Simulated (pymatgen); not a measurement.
# X-ray and neutron powder patterns of Al₂HgS₄

Al₂HgS₄ in the cubic space group Fd3̄m; a = 10.317 Å (computed by DFT). The two patterns below are simulations from the same structure, for Cu Kα₁ radiation (1.5406 Å) and neutrons of 1.1545 Å (without magnetic scattering). The axis d doesn’t depend on the wavelength, so lines of the same planes stand at the same place.

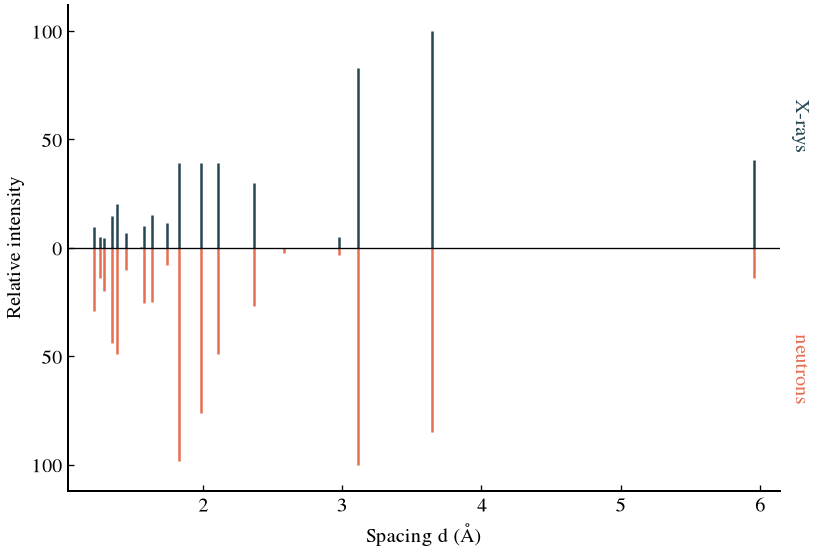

In the range that both cover, (220) (d = 3.648 Å) is the strongest line with X-rays and (311) (d = 3.111 Å) with neutrons. (440) goes from 39 % with X-rays to 98 % with neutrons. (111) goes from 40 % with X-rays to 14 % with neutrons. X-rays scatter from electrons, so Hg with 80 of them outweighs Al with 13, and the atoms' scattering falls off towards small d. Neutrons scatter from nuclei, without such a fall-off, and with scattering lengths that have nothing to do with the number of electrons: 12.7 fm for Hg, 2.8 fm for S and 3.4 fm for Al. The X-ray pattern was computed with B factors of 1.0 to 1.7 Å², the neutron pattern with B factors of 0.7 to 1.4 Å². Both patterns are scaled to their strongest line in the range shown; lines under about 2 % are missing. Whether Al₂HgS₄ takes this structure at room conditions isn't tested here.

Run times and hardware (pymatgen, Al2HgS4), all on 1 thread of Intel Xeon 6975P-C (Granite Rapids), shared host:

| run | wall time |
| --- | --- |
| X-ray powder pattern | 2.6 s |
| neutron powder pattern | 2.5 s |
